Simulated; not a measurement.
Single-point calculation, with input and output: CHBCl

- system: CHBCl, multiplicity 2
- method: UKS wB97M-V/def2-TZVPP

The geometry is a minimum found at another level. The geometry comes from this level: PBE0-D4/def2-TZVP.

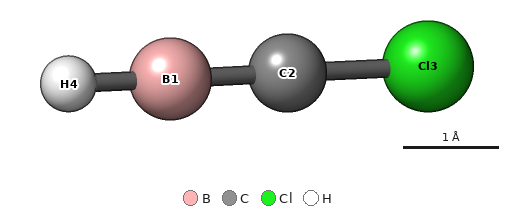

Fig. 1: The structure as given in the input (ball-and-stick view, seen at an oblique angle; atoms are numbered from 1 in the order of the input).

## Results in brief

| quantity | value |
| --- | --- |
| outcome | converged |
| total energy | −14248.1390 eV |
| ⟨S²⟩ | 0.752 |
| SCF solution under orbital rotations | stable |
| hardware | 2 threads of Intel Xeon, 15 GiB of memory available, shared host |
| wall time | 98 s (CPU time 3.2 min) |
| peak memory | 0.41 GiB |

## The input
```yaml
crystal:
  periodic: [false, false, false]
  atoms:
    - {symbol: B, position_ang: [-0.262174, 0.643700, -0.361807]}
    - {symbol: C, position_ang: [0.187941, -0.461056, 0.260356]}
    - {symbol: Cl, position_ang: [0.730494, -1.788646, 1.002154]}
    - {symbol: H, position_ang: [-0.656262, 1.606002, -0.900703]}
basis:
  gaussian: {orbitals: def2-TZVPP}
magnetization: {spin_polarized: true, initial_magnetization: 1}
hamiltonian: {xc: {name: wB97M-V}}
```

Launched with:
```bash
dft run in.yaml --threads 2 --pin off --events-out ev --progress --plain --max-ram 4352MiB
```

## Output
```
Functional definition: wB97M-V
  name "wB97M-V"
  cite "Mardirossian & Head-Gordon, J. Chem. Phys. 144, 214110 (2016) doi:10.1063/1.4952647"
  cite "Becke, J. Chem. Phys. 107, 8554 (1997) doi:10.1063/1.475007"
  cite "Vydrov & Van Voorhis, J. Chem. Phys. 133, 244103 (2010) doi:10.1063/1.3521275"
  # Of w^i u^j: cxij and so on, Table III.
  parameter omega = 0.3/bohr
  parameter cx = 0.15
  parameter cx01 = 1.007
  parameter cx10 = 0.259
  parameter css00 = 0.443
  parameter css04 = -1.437
  parameter css10 = -4.535
  parameter css20 = -3.390
  parameter css43 = 4.278
  parameter cos00 = 1.000
  parameter cos10 = 1.358
  parameter cos20 = 2.924
  parameter cos21 = -8.812
  parameter cos60 = -1.390
  parameter cos61 = 9.142
  parameter b = 6.0
  parameter c = 0.01
  gx(w, u) = 1 - cx + cx01*u + cx10*w
  gss(w, u) = css00 + css04*u^4 + css10*w + css20*w^2 + css43*w^4*u^3
  gos(w, u) = cos00 + cos10*w + (cos20 + cos21*u)*w^2 + (cos60 + cos61*u)*w^6
  exchange = spin_sum(e_x_unif_sr(omega)*gx(b97_w, b97_u_x)) + cx*exact_x_sr(omega) + exact_x_lr(omega)
  correlation = spin_sum(e_c_pw_mod_same_spin*gss(b97_w, b97_u_same))
      + integral(e_c_pw_mod_opposite_spin*gos(b97_w_opposite, b97_u_opposite)) + vv10(b, c)
718 factors; their error is unknown
145 factors; integrals over basis functions are off by at most 4.0e-5 eV
mean field evaluation 1: about -14245.7131 eV, gradient 2.2e1 eV
mean field evaluation 2: about -14246.4385 eV, gradient 1.9e1 eV
mean field evaluation 4: about -14248.1049 eV, gradient 1.1e0 eV
mean field evaluation 8: about -14248.1235 eV, gradient 5.2e-2 eV
mean field evaluation 16: about -14248.1390 eV, gradient 4.7e-4 eV
mean field evaluation 32: about -14248.1390 eV, gradient 1.5e-1 eV
mean field evaluation 64: about -14248.1390 eV, gradient 9.9e-5 eV
mean field evaluation 96: about -14248.1390 eV, gradient 4.9e-7 eV
mean field -14248.13895612 eV, -523.6094489021 hartree, gradient 3.7e-7 eV, S^2 0.752407; 2 other end points of the search recorded, 0 dependent functions left out
reference -14248.13899577 eV, -523.6094503590 hartree; 15, 14 occupied and 103, 104 virtual orbitals, 718 factors
Total energy: -14248.13899577 eV, -523.6094503590 hartree
```
